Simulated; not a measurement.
CH$_{8}$N$_{3}$NbO: molecular dynamics (part 1 of 2)

System: CH$_{8}$N$_{3}$NbO.
Method: RKS PBE/def2-SVP.

The geometry comes from this level: PBE0-D4/def2-TZVP. Figures and captions count atoms from 1; the log counts them from 0 in places.

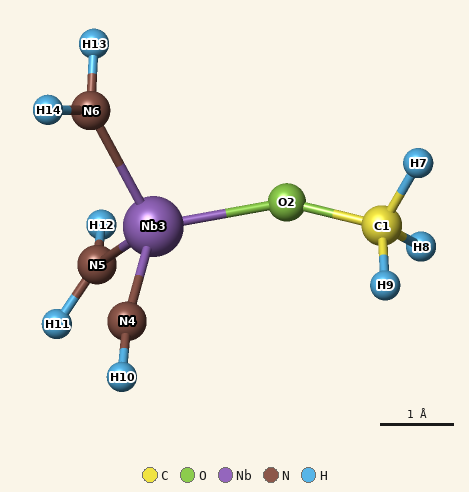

Fig. 1: The structure as given in the input (ball-and-stick view, seen at a tilt; atoms are numbered from 1 in the order of the input). Sticks mark near contacts. Bond lengths as drawn: C–H 1.10 Å, C–O 1.39 Å, H–N 1.01 Å, Nb–O 1.89 Å and N–Nb 1.75 to 1.99 Å.

### Input
```yaml
crystal:
  periodic: [false, false, false]
  atoms:
    - {symbol: C, position_ang: [-0.508850, -0.147585, 2.487346]}
    - {symbol: O, position_ang: [-0.463816, -0.395653, 1.118356]}
    - {symbol: Nb, position_ang: [0.164562, 0.090983, -0.601676]}
    - {symbol: N, position_ang: [1.189114, 1.511349, -0.612845]}
    - {symbol: N, position_ang: [-1.385669, 0.537466, -1.763225]}
    - {symbol: N, position_ang: [1.280634, -1.382711, -1.332667]}
    - {symbol: H, position_ang: [-0.123997, -1.011971, 3.039327]}
    - {symbol: H, position_ang: [-1.542261, 0.030375, 2.804043]}
    - {symbol: H, position_ang: [0.091241, 0.729031, 2.753671]}
    - {symbol: H, position_ang: [1.759037, 2.332609, -0.481597]}
    - {symbol: H, position_ang: [-1.491331, 1.383055, -2.300998]}
    - {symbol: H, position_ang: [-2.162119, -0.083863, -1.942166]}
    - {symbol: H, position_ang: [0.968004, -2.338015, -1.435570]}
    - {symbol: H, position_ang: [2.212551, -1.284368, -1.703101]}
basis:
  gaussian: {orbitals: def2-SVP}
hamiltonian: {xc: {name: PBE}}
md: {timestep: 0.5 fs, n_steps: 20, ensemble: nvt_langevin, temperature: 300, initial_velocities: maxwell_boltzmann, friction: 0.01, seed: 714}
```

Run on 4 threads of Arm Neoverse V2, 23 GiB of memory available, shared host.

Command:
```bash
dft run in.yaml --threads 4 --pin off --events-out ev --progress --plain --max-ram 11315MiB
```

### Output
```
Functional definition: PBE
  name "PBE"
  cite "Perdew, Burke & Ernzerhof, Phys. Rev. Lett. 77, 3865 (1996) doi:10.1103/PhysRevLett.77.3865"
  parent pbe
  parameter kappa = 0.804
  parameter beta = 0.06672455060314922
  exchange = pbe_x(kappa = kappa, mu = beta*pi^2/3)
  correlation = pbe_c(beta = beta)
1558 factors; their error is unknown
mean field evaluation 1: about -9194.2896 eV, gradient 1.2e2 eV
mean field evaluation 2: about -8997.6625 eV, gradient 2.9e2 eV
mean field evaluation 4: about -9219.8258 eV, gradient 4.8e1 eV
mean field evaluation 8: about -9224.7413 eV, gradient 1.6e0 eV
mean field evaluation 16: about -9224.6886 eV, gradient 1.4e-3 eV
mean field -9224.68860644 eV, -339.0010535680 hartree, gradient 6.7e-5 eV, S^2 0.000000; 0 other end points of the search recorded, 0 dependent functions left out
the calculation of the forces begins
reference -9224.68868769 eV, -339.0010565541 hartree; 28, 28 occupied and 113, 113 virtual orbitals, 1558 factors
md step     0: t =     0.00 fs  T =   278.6 K  F+E_penalty+E_count = -9224.68860644 eV  E_kin = 0.504114 eV  (33 SCF iters)
these checks for a lower state are left out or cut short: starts, cluster_reference, orbital_swaps, neighbouring_geometries, increment
1558 factors; their error is unknown
mean field -9224.69327524 eV, -339.0012251433 hartree, gradient 2.7e-5 eV, S^2 0.000000; 0 other end points of the search recorded, 0 dependent functions left out
[... from here on the field's lines of each further geometry are left out, up to the last ...]
md step     1: t =     0.50 fs  T =   283.8 K  F+E_penalty+E_count = -9224.69327524 eV  E_kin = 0.513622 eV  (34 SCF iters)
md step     2: t =     1.00 fs  T =   279.7 K  F+E_penalty+E_count = -9224.67430693 eV  E_kin = 0.506145 eV  (35 SCF iters)
md step     3: t =     1.50 fs  T =   257.9 K  F+E_penalty+E_count = -9224.64072179 eV  E_kin = 0.466631 eV  (36 SCF iters)
md step     4: t =     2.00 fs  T =   240.7 K  F+E_penalty+E_count = -9224.60252480 eV  E_kin = 0.435585 eV  (36 SCF iters)
md step     5: t =     2.50 fs  T =   228.9 K  F+E_penalty+E_count = -9224.56827981 eV  E_kin = 0.414181 eV  (37 SCF iters)
md step     6: t =     3.00 fs  T =   218.5 K  F+E_penalty+E_count = -9224.54649308 eV  E_kin = 0.395453 eV  (37 SCF iters)
md step     7: t =     3.50 fs  T =   217.8 K  F+E_penalty+E_count = -9224.54018113 eV  E_kin = 0.394197 eV  (37 SCF iters)
md step     8: t =     4.00 fs  T =   225.1 K  F+E_penalty+E_count = -9224.54898308 eV  E_kin = 0.407437 eV  (36 SCF iters)
md step     9: t =     4.50 fs  T =   247.6 K  F+E_penalty+E_count = -9224.57095229 eV  E_kin = 0.448131 eV  (36 SCF iters)
md step    10: t =     5.00 fs  T =   259.2 K  F+E_penalty+E_count = -9224.59852533 eV  E_kin = 0.469096 eV  (37 SCF iters)
md step    11: t =     5.50 fs  T =   262.0 K  F+E_penalty+E_count = -9224.61831579 eV  E_kin = 0.474069 eV  (36 SCF iters)
md step    12: t =     6.00 fs  T =   262.6 K  F+E_penalty+E_count = -9224.61854371 eV  E_kin = 0.475165 eV  (36 SCF iters)
md step    13: t =     6.50 fs  T =   251.0 K  F+E_penalty+E_count = -9224.59470463 eV  E_kin = 0.454222 eV  (35 SCF iters)
md step    14: t =     7.00 fs  T =   225.4 K  F+E_penalty+E_count = -9224.55639149 eV  E_kin = 0.407949 eV  (35 SCF iters)
md step    15: t =     7.50 fs  T =   216.0 K  F+E_penalty+E_count = -9224.51936342 eV  E_kin = 0.390805 eV  (36 SCF iters)
md step    16: t =     8.00 fs  T =   195.4 K  F+E_penalty+E_count = -9224.49925706 eV  E_kin = 0.353585 eV  (36 SCF iters)
md step    17: t =     8.50 fs  T =   207.4 K  F+E_penalty+E_count = -9224.50403514 eV  E_kin = 0.375317 eV  (36 SCF iters)
md step    18: t =     9.00 fs  T =   219.6 K  F+E_penalty+E_count = -9224.52754919 eV  E_kin = 0.397370 eV  (34 SCF iters)
md step    19: t =     9.50 fs  T =   244.7 K  F+E_penalty+E_count = -9224.55903729 eV  E_kin = 0.442823 eV  (36 SCF iters)
the calculation of the forces begins
reference -9224.58190486 eV, -338.9971323575 hartree; 28, 28 occupied and 113, 113 virtual orbitals, 1558 factors
1558 factors; their error is unknown
mean field evaluation 192: about -9218.3868 eV, gradient 5.4e1 eV
mean field -9224.58182397 eV, -338.9971293846 hartree, gradient 2.9e-5 eV, S^2 0.000000; 1 other end points of the search recorded, 0 dependent functions left out
the calculation of the forces begins
reference -9224.58190486 eV, -338.9971323575 hartree; 28, 28 occupied and 113, 113 virtual orbitals, 1558 factors
md step    20: t =    10.00 fs  T =   264.7 K  F+E_penalty+E_count = -9224.58182397 eV  E_kin = 0.479077 eV  (35 SCF iters)
```

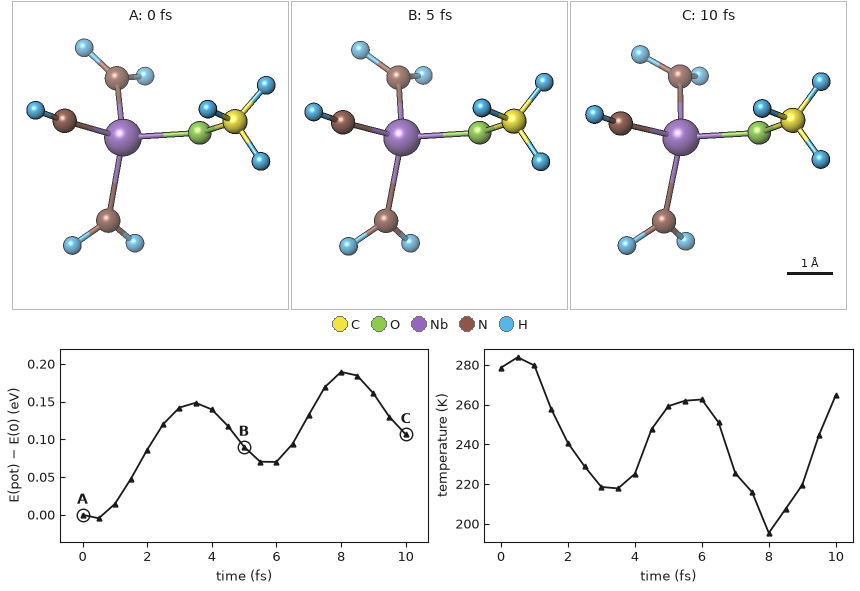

Fig. 2: Frames of the molecular dynamics (ball-and-stick, seen at a tilt) above the curves, on which the letters mark them. The trajectory kept here has 21 frames over 10 fs. The temperature starts at 279 K, ranges from 195 to 284 K and averages 237 K over the second half. The potential energy ends 0.107 eV above its first value. After an unweighted best fit of the last frame on the first, the root-mean-square displacement is 0.10 Å, and H12 has moved furthest (0.18 Å).

```
Total energy: -9224.58190486 eV, -338.9971323575 hartree
Atom 0 at    -0.489816    -0.192639     2.482578 Å, force    -0.322598     0.120953    -0.456697 eV/Å
Atom 1 at    -0.486521    -0.447338     1.108224 Å, force    -0.206695    -0.001738    -0.262456 eV/Å
Atom 2 at     0.171005     0.094584    -0.603452 Å, force    -0.351058     0.854704     0.161774 eV/Å
Atom 3 at     1.177728     1.574961    -0.616047 Å, force    -0.723019    -1.628964    -0.048031 eV/Å
Atom 4 at    -1.360389     0.637916    -1.779283 Å, force     0.415071    -0.229188     0.175825 eV/Å
Atom 5 at     1.254082    -1.444649    -1.257796 Å, force     0.290755     0.643417    -0.283016 eV/Å
Atom 6 at    -0.037353    -1.037844     3.010602 Å, force     0.093788    -0.495513     0.425392 eV/Å
Atom 7 at    -1.529864    -0.018174     2.861449 Å, force     0.250401    -0.031723    -0.033050 eV/Å
Atom 8 at     0.136981     0.685491     2.671640 Å, force     0.140244     0.536784     0.433526 eV/Å
Atom 9 at     1.698140     2.401221    -0.398253 Å, force     0.594818     0.914374     0.166541 eV/Å
Atom 10 at    -1.431928     1.497489    -2.321017 Å, force     0.016226     0.212877    -0.088326 eV/Å
Atom 11 at    -2.051244    -0.025702    -2.123455 Å, force    -0.372889    -0.236305    -0.055989 eV/Å
Atom 12 at     0.979383    -2.355240    -1.607157 Å, force    -0.235917    -0.525029    -0.009507 eV/Å
Atom 13 at     2.098172    -1.156165    -1.752720 Å, force     0.410872    -0.134649    -0.125985 eV/Å
Dipole moment:    -0.083720    -0.091479    -0.108778 e Å
```

### Trajectory as extended XYZ (Å, eV, eV/Å), 21 frames, from step=0 to step=20
```
14
Properties=species:S:1:pos:R:3:forces:R:3 step=0 time_fs=0.0 energy=-9224.68861 temperature=278.6
C    -0.5089   -0.1476    2.4873   -0.0035  -0.0931  -0.3784
O    -0.4638   -0.3957    1.1184   -0.1494  -0.1780   0.1332
Nb    0.1646    0.0910   -0.6017   -0.3013  -0.4547  -0.1602
N     1.1891    1.5113   -0.6128    0.1524   0.1861  -0.1140
N    -1.3857    0.5375   -1.7632    0.3809  -0.0691   0.3226
N     1.2806   -1.3827   -1.3327   -0.2449   0.3813   0.2215
H    -0.1240   -1.0120    3.0393    0.1953  -0.4429   0.3639
H    -1.5423    0.0304    2.8040   -0.5473   0.1021   0.2413
H     0.0912    0.7290    2.7537    0.3107   0.4716   0.2156
H     1.7590    2.3326   -0.4816    0.4034   0.5805   0.0898
H    -1.4913    1.3831   -2.3010   -0.1233   0.5855  -0.4171
H    -2.1621   -0.0839   -1.9422   -0.5496  -0.4136  -0.1434
H     0.9680   -2.3380   -1.4356   -0.1933  -0.6702  -0.0852
H     2.2126   -1.2844   -1.7031    0.6698   0.0145  -0.2896
14
Properties=species:S:1:pos:R:3:forces:R:3 step=1 time_fs=0.5 energy=-9224.69327 temperature=283.8
C    -0.5096   -0.1497    2.4876    0.4615   0.1374  -0.4810
O    -0.4649   -0.3988    1.1184   -0.1593  -0.1863   0.0561
Nb    0.1649    0.0910   -0.6018   -0.3527  -0.4329  -0.1138
N     1.1874    1.5137   -0.6133    0.1501   0.1549  -0.1056
N    -1.3845    0.5418   -1.7635    0.4814   0.0737   0.3081
N     1.2785   -1.3850   -1.3279    0.3589  -0.0368  -0.1602
H    -0.1210   -1.0133    3.0355    0.2104  -0.4592   0.4085
H    -1.5355    0.0268    2.8003   -0.8052   0.1680   0.3458
H     0.1015    0.7344    2.7428    0.1118   0.2201   0.2089
H     1.7553    2.3357   -0.4790    0.4045   0.5854   0.0898
H    -1.4897    1.3873   -2.3040   -0.0937   0.5485  -0.3754
H    -2.1546   -0.0783   -1.9540   -0.6714  -0.5324  -0.1644
H     0.9674   -2.3520   -1.4483   -0.0052  -0.1377  -0.0275
H     2.2230   -1.2724   -1.7131   -0.0912  -0.1026   0.0107
14
Properties=species:S:1:pos:R:3:forces:R:3 step=2 time_fs=1.0 energy=-9224.67431 temperature=279.7
C    -0.5106   -0.1520    2.4876    0.9194   0.3422  -0.5440
O    -0.4656   -0.4020    1.1183   -0.1728  -0.1938  -0.0018
Nb    0.1653    0.0909   -0.6019   -0.3956  -0.3998  -0.0756
N     1.1856    1.5161   -0.6138    0.1826   0.1743  -0.0875
N    -1.3830    0.5466   -1.7638    0.4985   0.1555   0.2721
N     1.2764   -1.3871   -1.3232    0.9068  -0.4291  -0.5398
H    -0.1177   -1.0161    3.0329    0.2049  -0.4300   0.4205
H    -1.5305    0.0227    2.7972   -1.0187   0.2275   0.4335
H     0.1121    0.7403    2.7330   -0.1033  -0.0478   0.2001
H     1.7521    2.3402   -0.4762    0.3668   0.5340   0.0807
H    -1.4883    1.3917   -2.3074   -0.0640   0.5070  -0.3302
H    -2.1486   -0.0736   -1.9660   -0.7110  -0.5864  -0.1675
H     0.9665   -2.3660   -1.4611    0.1683   0.3722   0.0435
H     2.2342   -1.2611   -1.7230   -0.7819  -0.2257   0.2960
14
Properties=species:S:1:pos:R:3:forces:R:3 step=3 time_fs=1.5 energy=-9224.64072 temperature=257.9
C    -0.5112   -0.1546    2.4875    1.3014   0.5001  -0.5589
O    -0.4662   -0.4052    1.1181   -0.1880  -0.1969  -0.0392
Nb    0.1657    0.0908   -0.6020   -0.4326  -0.3714  -0.0501
N     1.1840    1.5184   -0.6142    0.2666   0.2704  -0.0551
N    -1.3812    0.5516   -1.7639    0.3979   0.1803   0.1829
N     1.2745   -1.3894   -1.3187    1.3348  -0.7610  -0.8706
H    -0.1139   -1.0207    3.0310    0.1793  -0.3532   0.4016
H    -1.5277    0.0182    2.7956   -1.1447   0.2706   0.4907
H     0.1224    0.7463    2.7243   -0.3110  -0.3065   0.1929
H     1.7501    2.3461   -0.4720    0.2790   0.4085   0.0583
H    -1.4869    1.3971   -2.3113   -0.0328   0.4275  -0.2619
H    -2.1447   -0.0705   -1.9783   -0.6350  -0.5446  -0.1407
H     0.9661   -2.3793   -1.4733    0.3089   0.8112   0.1199
H     2.2439   -1.2511   -1.7318   -1.3238  -0.3351   0.5304
14
Properties=species:S:1:pos:R:3:forces:R:3 step=4 time_fs=2.0 energy=-9224.60253 temperature=240.7
C    -0.5114   -0.1571    2.4871    1.5717   0.6034  -0.5151
O    -0.4670   -0.4083    1.1179   -0.2045  -0.1991  -0.0789
Nb    0.1661    0.0908   -0.6020   -0.4658  -0.3507  -0.0316
N     1.1826    1.5205   -0.6145    0.4067   0.4505  -0.0079
N    -1.3796    0.5566   -1.7640    0.2329   0.1906   0.0488
N     1.2729   -1.3920   -1.3144    1.6279  -1.0158  -1.1344
H    -0.1085   -1.0267    3.0294    0.1265  -0.2283   0.3539
H    -1.5274    0.0144    2.7956   -1.1485   0.2892   0.5111
H     0.1328    0.7518    2.7153   -0.5004  -0.5353   0.1960
H     1.7499    2.3534   -0.4674    0.1351   0.1994   0.0204
H    -1.4852    1.4036   -2.3160   -0.0027   0.2995  -0.1662
H    -2.1422   -0.0689   -1.9904   -0.4908  -0.4395  -0.0949
H     0.9658   -2.3909   -1.4847    0.4191   1.1658   0.1934
H     2.2507   -1.2417   -1.7394   -1.7071  -0.4296   0.7052
14
Properties=species:S:1:pos:R:3:forces:R:3 step=5 time_fs=2.5 energy=-9224.56828 temperature=228.9
C    -0.5111   -0.1596    2.4866    1.6683   0.6502  -0.4315
O    -0.4679   -0.4113    1.1177   -0.2170  -0.2025  -0.1222
Nb    0.1664    0.0909   -0.6020   -0.4973  -0.3323  -0.0160
N     1.1811    1.5228   -0.6147    0.5853   0.6871   0.0497
N    -1.3780    0.5617   -1.7643    0.0580   0.2107  -0.1056
N     1.2717   -1.3948   -1.3104    1.7991  -1.1908  -1.3281
H    -0.1020   -1.0330    3.0286    0.0579  -0.0875   0.2919
H    -1.5303    0.0113    2.7967   -1.0112   0.2801   0.4917
H     0.1421    0.7551    2.7060   -0.6445  -0.6947   0.2151
H     1.7510    2.3625   -0.4634   -0.0487  -0.0697  -0.0290
H    -1.4836    1.4109   -2.3211    0.0273   0.1439  -0.0541
H    -2.1404   -0.0677   -2.0018   -0.3331  -0.3178  -0.0424
H     0.9655   -2.4004   -1.4951    0.4989   1.4299   0.2589
H     2.2538   -1.2330   -1.7455   -1.9430  -0.5068   0.8216
14
Properties=species:S:1:pos:R:3:forces:R:3 step=6 time_fs=3.0 energy=-9224.54649 temperature=218.5
C    -0.5102   -0.1621    2.4861    1.5977   0.6599  -0.3315
O    -0.4690   -0.4143    1.1176   -0.2209  -0.2037  -0.1664
Nb    0.1668    0.0911   -0.6020   -0.5215  -0.3042   0.0014
N     1.1797    1.5254   -0.6148    0.7581   0.9145   0.1076
N    -1.3765    0.5671   -1.7649   -0.1198   0.2009  -0.2526
N     1.2705   -1.3979   -1.3066    1.8475  -1.2946  -1.4427
H    -0.0953   -1.0388    3.0284   -0.0110   0.0384   0.2315
H    -1.5360    0.0083    2.7985   -0.7648   0.2495   0.4411
H     0.1493    0.7559    2.6976   -0.7377  -0.7817   0.2428
H     1.7527    2.3722   -0.4600   -0.2344  -0.3432  -0.0800
H    -1.4818    1.4181   -2.3264    0.0527   0.0036   0.0473
H    -2.1388   -0.0668   -2.0124   -0.1655  -0.1832   0.0162
H     0.9661   -2.4076   -1.5040    0.5445   1.6011   0.3124
H     2.2520   -1.2255   -1.7491   -2.0250  -0.5571   0.8729
```
